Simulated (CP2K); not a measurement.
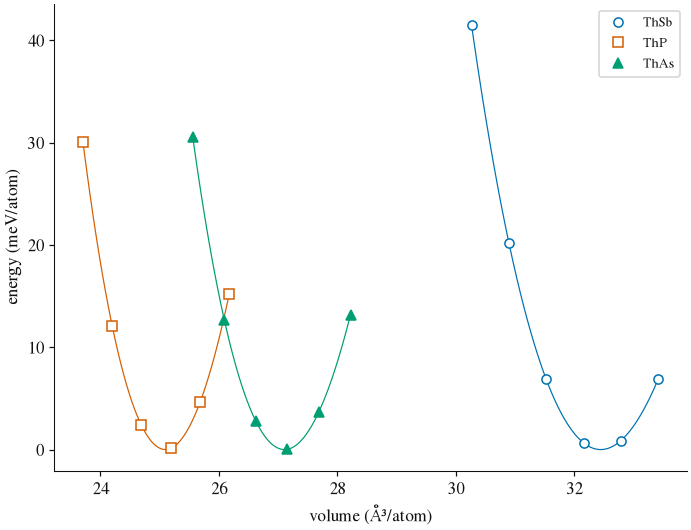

The plot gives the computed energy against volume, with one curve for each compound, for ThAs, ThP and ThSb (all in space group Fm-3m (No. 225)).

Method: DFT in Gaussian orbitals with a plane-wave density, no spin polarisation; energies at scaled volumes of the given cell, shape and fractions fixed, counted from the fit's minimum, third-order Birch-Murnaghan fit (CP2K 2026.2). Level: PBE.

| setting | value |
| --- | --- |
| occupations | Fermi–Dirac |
| smearing width | 0.05 eV |
| potentials | GTH PBE with UZH DZVP basis |
| density cutoff | 6123 eV |

Settings that differ: ThSb: k mesh 7×7×7; ThP: k mesh 8×8×8; ThAs: k mesh 8×8×8.

Order the curves by fitted equilibrium volume, smallest first.

ThP 25.097, ThAs 27.108, ThSb 32.444 Å³/atom.

Order the curves by fitted bulk modulus, smallest first.

ThSb 80.2, ThAs 99.4, ThP 113.2 GPa.

Keep in mind: spin-orbit coupling left out, heavy elements.

Timing: 3 timed runs behind this (PBE equation of state; inputs of 2 atoms) took 6.6 to 18 min of wall time each, on 4 threads of Arm Neoverse N1 or Arm Neoverse V1. The hosts were shared with other jobs, which can slow a run.
